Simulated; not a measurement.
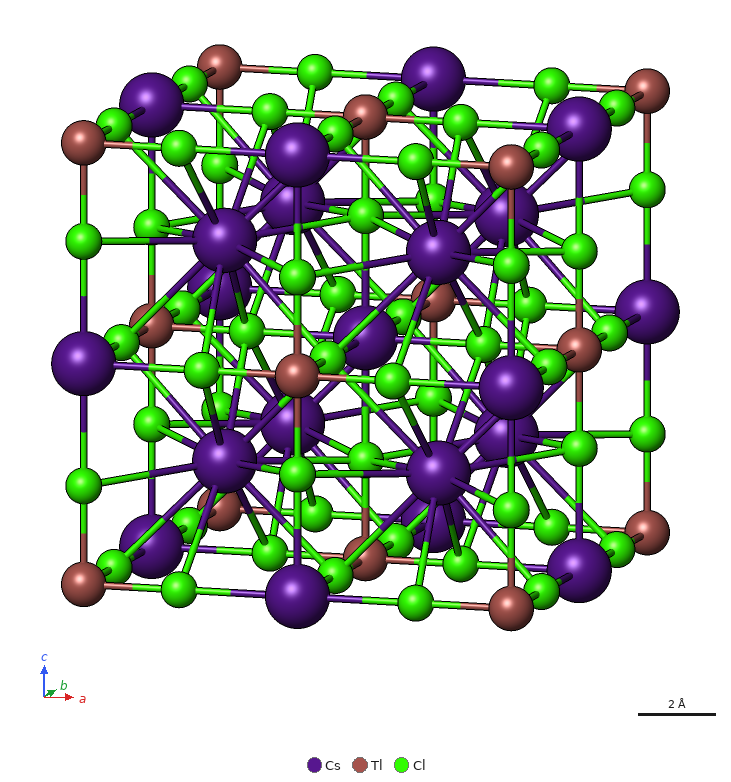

The structure (ball-and-stick view of the cell 4 times as large as that of the calculation, set on its symmetry axes, seen slightly off an axis).

**Cs3TlCl6 (charge +0.25): single-point calculation**

- system: Cs3TlCl6 (Fm-3m, 10 atoms in the cell, total charge +0.25)
- method: DFT r2SCAN, scalar-relativistic, plane waves, PAW, no spin polarisation

The structure derives from a Materials Project entry. Figures and captions count atoms from 1; the log counts them from 0 in places.

Log:
```
Engine: dft, aarch64-unknown-linux-gnu
Pseudopotentials: kind: paw
Pseudopotential: Cs, paw, valence charge 9, recommended cutoff 500 eV (meta_gga), Cs.paw
Pseudopotential: Tl, paw, valence charge 13, recommended cutoff 500 eV (meta_gga), Tl.paw
Pseudopotential: Cl, paw, valence charge 7, recommended cutoff 500 eV (meta_gga), Cl.paw
Functional definition: r2SCAN
  parameter k0 = 0.174
  parameter k1 = 0.065
  parameter a1 = 4.9479
  exchange = r2scan_x(k0 = k0, k1 = k1, a1 = a1)
  correlation = r2scan_c
Crystal: 10 atoms, lattice volume = 406.681 Å³
Basis set: ecut = 500 eV, 10369 PW (Γ), exchange–correlation on 256×256×256 points (64 copies of the dense FFT grid, shifted against one another)
Bands: 51, of which v1, the nominal top of the filled ones, is band 41 counted from 1 (40 counted from 0)
Symmetry: 48 space group operations
Space group: Fm-3m (ITA 225), of the structure as read, at distance tolerance 7.4e-5 Å
k-points: 8 of 64
Non-local potential: Cs, projectors of the file, l = 0: 3, l = 1: 2, l = 2: 2, l = 3: 2
Non-local potential: Tl, projectors of the file, l = 0: 2, l = 1: 2, l = 2: 2, l = 3: 1
Non-local potential: Cl, projectors of the file, l = 0: 2, l = 1: 2, l = 2: 2
PAW form: soft (Blöchl's): semilocal exchange-correlation on the pseudo side does not see the compensation charge
PAW frozen core: Cs, regenerated for the run's functional (the file was generated under x = pbe(κ = 0.804, μ = 0.2195149727645171), c = pbe(β = 0.06672455060314922))
PAW frozen core: Tl, regenerated for the run's functional (the file was generated under x = pbe(κ = 0.804, μ = 0.2195149727645171), c = pbe(β = 0.06672455060314922))
PAW frozen core: Cl, regenerated for the run's functional (the file was generated under x = pbe(κ = 0.804, μ = 0.2195149727645171), c = pbe(β = 0.06672455060314922))
PAW one-centre angular grid: Cs, 302 points (default); XC on 160 Gauss nodes
PAW one-centre angular grid: Tl, 590 points (default); XC on 160 Gauss nodes
PAW one-centre angular grid: Cl, 302 points (default); XC on 160 Gauss nodes
Initial density: superposition of atomic densities (neutral atoms scaled as one to the charged cell's electrons: chi_scale 0, normalization atom), corrected by the library's trained network
Initial wavefunctions: pseudopotential atomic-orbital guess
Functional: x = r2scan, c = r2scan; τ floored in thin density (d = 2e-4 eV/Å³)
SCF iter   1: F=—  HF=-35034.862204 eV  |F-HF|=—  |Δ(HF+E_count)|=         —  Δρ=5.48e-3  dr2=1.15e-1  dr2_τ=5.21e-2  ethr=1.77e-3  ⟨swp⟩=9.2  Hψ=2122  notcnv=0  defer=4
preconditioner: auto → LDOS  [insulator: Δε(μ)=2.832 eV  Ē_g=12.455 eV  σ=0.050 eV  W_gap=0.65  n_scr=58 (ndim 8)  ℏωp=16.0 eV  f_vac=0.122  D(μ)=11.07/eV (n_scr^D=64)  ε∞_Penn≈2.7  β→1.0]
SCF iter   2: F=—  HF=-35034.892862 eV  |F-HF|=—  |Δ(HF+E_count)|=   3.07e-2  Δρ=1.33e-3  dr2=4.79e-3  dr2_τ=2.64e-3  ethr=1.41e-4  ⟨swp⟩=3.2  Hψ=885  notcnv=0  defer=28
SCF iter   3: F=—  HF=-35034.893156 eV  |F-HF|=—  |Δ(HF+E_count)|=   2.94e-4  Δρ=6.54e-4  dr2=3.08e-3  dr2_τ=7.19e-5  ethr=5.86e-6  ⟨swp⟩=2.0  Hψ=715  notcnv=0  defer=12
automatic band count: iteration 3 solves 49 bands in place of 51: the levels show a gap, and the empty bands left out lie too high to hold charge; the band table lists the bands solved (type scf.n_extra_bands for more)
SCF iter   4: F=—  HF=-35034.892404 eV  |F-HF|=—  |Δ(HF+E_count)|=   7.52e-4  Δρ=2.58e-4  dr2=2.63e-4  dr2_τ=1.31e-5  ethr=3.77e-6  ⟨swp⟩=2.0  Hψ=516  notcnv=0  defer=12
SCF iter   5: F=—  HF=-35034.892346 eV  |F-HF|=—  |Δ(HF+E_count)|=   5.81e-5  Δρ=4.79e-5  dr2=1.42e-5  dr2_τ=8.99e-7  ethr=3.22e-7  ⟨swp⟩=2.0  Hψ=636  notcnv=0  defer=12
SCF iter   6: F=—  HF=-35034.891981 eV  |F-HF|=—  |Δ(HF+E_count)|=   3.64e-4  Δρ=1.36e-5  dr2=1.01e-6  dr2_τ=4.53e-8  ethr=1.73e-8  ⟨swp⟩=2.0  Hψ=695  notcnv=0  defer=12
SCF iter   7: F=-35034.891981 eV  HF=-35034.891981 eV  |F-HF|=2.57e-8  |Δ(HF+E_count)|=   2.28e-7  Δρ=3.20e-6  dr2=8.91e-8  dr2_τ=4.20e-9  ethr=1.22e-10  ⟨swp⟩=11.8  Hψ=2130  notcnv=0
SCF 1 converged in 7 iterations: F = -35034.891981 eV  dr2 = 8.91e-8
  greatest PAW one-centre occupation: 0.970 electrons in one spin orbital (limit 2), on the Tl atom at site 3 (counted from 0), in its partial waves of l = 2
```

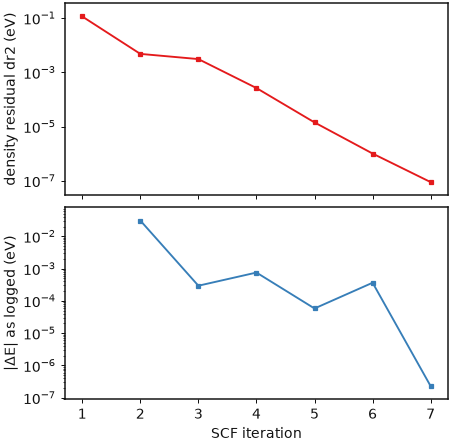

Convergence of the self-consistent field: density residual dr2 and size of the energy change against the SCF iteration. The residual falls at every step.

```
SCF converged after 7 iterations
Free energy (F): -35034.891981 eV
Harris-Foulkes:  -35034.891981 eV  (|F-HF|=2.57e-8)
Internal energy: -35034.878662 eV  (E = F + TS)
E sigma→0 (E₀):  -35034.885322 eV
Entropy (-TS):   -0.013319 eV (-1.332 meV/atom)
Fermi energy:    0.382432 eV
--- Per-component energies (eV) ---
  E_band       = -484.377662
  E_kinetic    = 1727.082747
  E_local      = -4450.642437  (includes V_loc(G=0)·N_el)
  E_nonlocal   = 576.566497
  E_hartree    = 1641.990806
  E_xc         = -1323.068472
  E_vxc        = -1369.247566  (∫ρ·V_xc dr)
  E_paw        = -29481.934988  (= ΣΔE_a)
  E_vpaw       = -327.833555  (= ΣTr[D̂ρ^β])
  E_aug_tail   = 0.000238  (compensation charges beyond the density's cutoff)
  E_vtau       = 75.712548  (kinetic-family band-sum trace: ∫τ·v_τ [+ j·A + Jᵃ·Aᵃ] dr)
  E_ewald      = -3725.244010
  E_core_change = 0.370958  (= ΣΔE_core)
  E_smearing   = -0.013319  (= −TS)
  E_closure    = 0.000000  (closes the sum)
  E_deformation_potential = 2.236667  (in the stress; not in F)
  Σ components = -35034.891981   (vs F -35034.891981, Δ=0.00e0)
--- Forces (eV/Å), atoms counted from 1 ---
  atom   1  Cs     0.00000000    -0.00000000     0.00000000
  atom   2  Cs     0.00000000    -0.00000000     0.00000000
  atom   3  Cs    -0.00000000    -0.00000000    -0.00000000
  atom   4  Tl     0.00000000    -0.00000000     0.00000000
  atom   5  Cl    -0.22152252     0.00000000    -0.00000000
  atom   6  Cl    -0.00000000     0.00000000    -0.22152252
  atom   7  Cl     0.22152252    -0.00000000    -0.00000000
  atom   8  Cl    -0.00000000    -0.22152252    -0.00000000
  atom   9  Cl     0.00000000     0.22152252     0.00000000
  atom  10  Cl     0.00000000    -0.00000000     0.22152252
  max |Σ_I F_I| component: 8.33e-17 eV/Å
--- Stress (GPa, compression-positive) ---
       -0.619886       0.000000      -0.000000
       -0.000000      -0.619886      -0.000000
        0.000000       0.000000      -0.619886
  P = ⅓ Tr σ = -0.6199 GPa (-6.199 kbar)
--- Band table (eV; the first three rows and the last of 8) ---
  k-point 0: bands = ["-19.5422", "-19.5397", "-18.8004", "-13.0616", "-12.8177", "-12.8177", "-12.7262", "-12.7262", "-12.7262", "-9.2454", "-9.2454", "-9.2454", "-9.1374", "-9.1374", "-5.9888", "-5.9888", "-5.9888", "-5.9679", "-5.9679", "-5.9679", "-5.4196", "-5.4196", "-5.4196", "-4.2511", "-1.2396", "-1.2396", "-1.2396", "-0.5938", "-0.5938", "-0.5938", "-0.0505", "-0.0505", "-0.0505", "-0.0107", "-0.0107", "0.0288", "0.0288", "0.0288", "0.3571", "0.3571", "0.3571", "3.2927", "6.2608", "7.3929", "7.3929", "7.6993", "7.6993", "7.6993", "7.8544"]
  k-point 1: bands = ["-19.5418", "-19.5400", "-18.8004", "-13.0726", "-12.8287", "-12.8287", "-12.7154", "-12.7142", "-12.7142", "-9.2453", "-9.2453", "-9.2453", "-9.1450", "-9.1450", "-5.9824", "-5.9824", "-5.9761", "-5.9662", "-5.9662", "-5.9557", "-5.5220", "-5.3908", "-5.3908", "-4.0532", "-1.4103", "-1.3910", "-1.3910", "-0.5860", "-0.5514", "-0.5514", "-0.1215", "-0.1201", "-0.1201", "-0.0289", "-0.0289", "-0.0186", "0.2176", "0.2176", "0.3081", "0.3081", "0.3199", "3.5266", "6.5787", "7.5775", "7.6378", "7.6378", "7.8248", "7.8248", "7.8657"]
  k-point 2: bands = ["-19.5408", "-19.5408", "-18.8004", "-13.0830", "-12.8377", "-12.8377", "-12.7053", "-12.7042", "-12.7042", "-9.2453", "-9.2453", "-9.2451", "-9.1526", "-9.1526", "-5.9729", "-5.9729", "-5.9679", "-5.9679", "-5.9544", "-5.9543", "-5.6033", "-5.3610", "-5.3610", "-3.8585", "-1.5948", "-1.5209", "-1.5209", "-0.5636", "-0.4914", "-0.4914", "-0.2742", "-0.2099", "-0.2099", "-0.0045", "-0.0045", "0.0223", "0.2495", "0.2495", "0.2737", "0.3549", "0.3549", "3.7586", "7.1470", "7.3436", "7.7824", "7.9255", "7.9255", "8.0825", "8.0825"]
  k-point 7: bands = ["-19.5408", "-19.5408", "-18.8005", "-13.0713", "-12.8302", "-12.8172", "-12.7282", "-12.7282", "-12.7053", "-9.2452", "-9.2452", "-9.2452", "-9.1475", "-9.1392", "-5.9720", "-5.9687", "-5.9648", "-5.9648", "-5.9484", "-5.9476", "-5.4516", "-5.4201", "-5.4201", "-4.0942", "-1.5478", "-1.2687", "-1.2687", "-0.5749", "-0.5749", "-0.4150", "-0.1146", "-0.1146", "-0.0880", "-0.0867", "-0.0660", "-0.0533", "-0.0533", "0.1150", "0.2271", "0.2628", "0.2628", "3.5357", "7.6507", "7.6507", "7.8731", "8.2316", "8.2316", "8.2861", "8.3653"]
--- Bader charges: 10 sites ---
  site symbol  charge [e]  shift [e]
     0     Cs      0.9278     0.0000
     1     Cs      0.9278     0.0000
     2     Cs      0.8694     0.0000
     3     Tl      1.4094     0.0022
     4     Cl     -0.6474     0.0004
     5     Cl     -0.6474     0.0004
     6     Cl     -0.6474     0.0004
     7     Cl     -0.6474     0.0004
     8     Cl     -0.6474     0.0004
     9     Cl     -0.6474     0.0004
  estimated error of the sums over rays = 9.2e-5 e
```

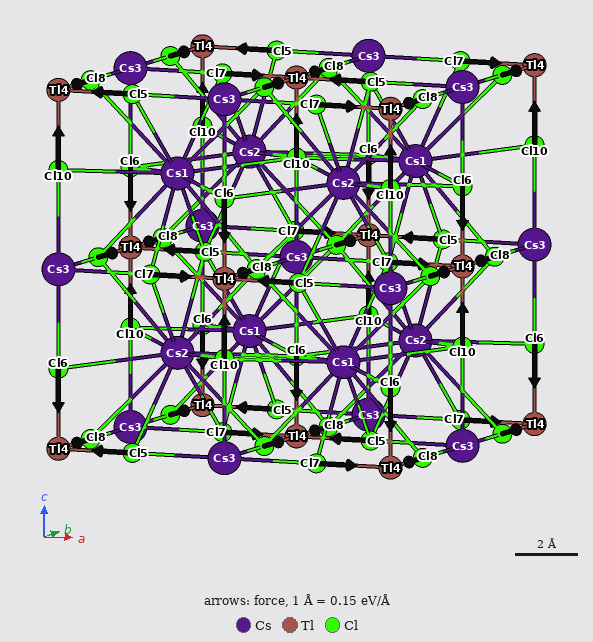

Forces on the atoms as black arrows (ball-and-stick view of the cell 4 times as large as that of the calculation, set on its symmetry axes, seen slightly off an axis; atoms are numbered from 1 in the order of the input). The largest act on all 6 Cl atoms (0.22 eV/Å). The geometry is not a stationary point of this energy.

The run was set up as follows.

Input file:
```yaml
crystal:
  lattice:
    - [0.0, 5.880415, 5.880415]
    - [5.880415, 0.0, 5.880415]
    - [5.880415, 5.880415, 0.0]
  atoms:
    - { symbol: Cs, position: [0.75, 0.75, 0.75] }
    - { symbol: Cs, position: [0.25, 0.25, 0.25] }
    - { symbol: Cs, position: [0.5, 0.5, 0.5] }
    - { symbol: Tl, position: [0.0, 0.0, 0.0] }
    - { symbol: Cl, position: [0.776817, 0.223183, 0.223183] }
    - { symbol: Cl, position: [0.223183, 0.223183, 0.776817] }
    - { symbol: Cl, position: [0.223183, 0.776817, 0.776817] }
    - { symbol: Cl, position: [0.223183, 0.776817, 0.223183] }
    - { symbol: Cl, position: [0.776817, 0.223183, 0.776817] }
    - { symbol: Cl, position: [0.776817, 0.776817, 0.223183] }
total_charge: 0.25
basis:
  ecutwfc: 500
  fft_grid_basis: typed
kpoints:
  mp_grid: { grid: [4, 4, 4] }
hamiltonian:
  xc: r2scan
  pseudopotentials: { kind: paw }
scf:
  occupations: { method: gaussian, width: 0.05 }
output:
  forces: true
  stress: true
  eigenvalues: true
  bader: true
  write_density: true
  volumetric_format: npy
```

Run as:
```bash
dft run input.yaml --threads 2 --pin off --max-ram 4096MiB --backend cpu --events-out ev --progress --plain --runs-dir out
```

Key numbers:

```tsv
quantity	value
outcome	converged
space group (tolerance 0.01 Å)	Fm-3m (225)
electrons treated	81.750
free energy	−35034.8920 eV
Fermi energy	0.382 eV
gap on the k-point mesh	none (metallic)
pressure	−0.62 GPa
largest force (length of the vector)	0.222 eV/Å
hardware	2 threads of Arm Neoverse N1, 98 GiB of memory available, shared host
wall time	71 s (CPU time 2.3 min)
peak memory	1.9 GiB
```

Notes:

Spin–orbit coupling is left out, which matters for Tl.
